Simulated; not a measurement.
# Density of states and valence spectrum of NaBN₂H₆

NaBN₂H₆ (space group P2₁/c, No. 14), with a = 4.975 Å, b = 7.961 Å, c = 10.246 Å and β = 115.2°. A PBEsol calculation by the program (a plane-wave cutoff of 420 eV and 4 × 4 × 2 k-points); the density of states was taken on 8 × 4 × 4 k-points. Each shell's density of states is weighted with its atomic cross section and its angular factor (linearly polarised light, analyser at 10°) and broadened (Gaussian of 0.2 eV, Lorentzian of 0.2 eV).

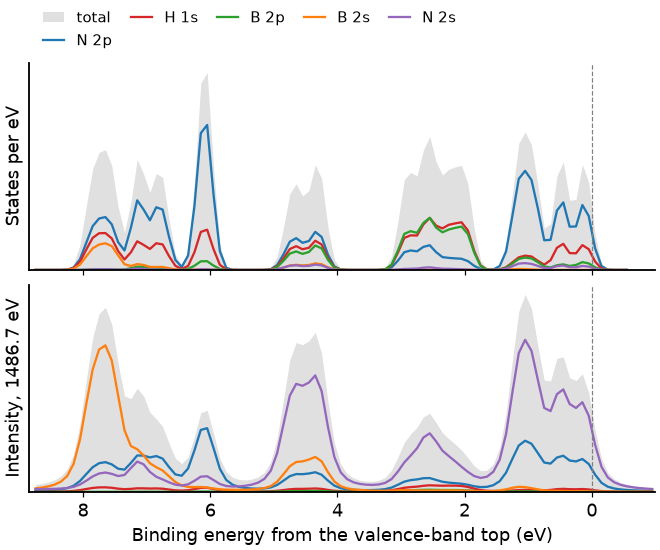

Of the filled states in the plot 48 % are N 2p, but they give 23 % of the intensity that these states yield at 1486.7 eV, since their cross section per electron is small. Other strong lines lie outside the plot: N 2s at 18.2 eV and Na 2p at 21.8 eV.

The levels are Kohn–Sham ones, so measured peaks can lie elsewhere, and satellites and background are missing.

Run time: 44 s on 4 threads of Intel Xeon at 2.60GHz (Ice Lake), shared host (SCF, bands and DOS, PBEsol, NaBH6N2, 40 atoms, k-mesh 4×4×2, cutoff 420 eV, dense mesh 8×4×4).
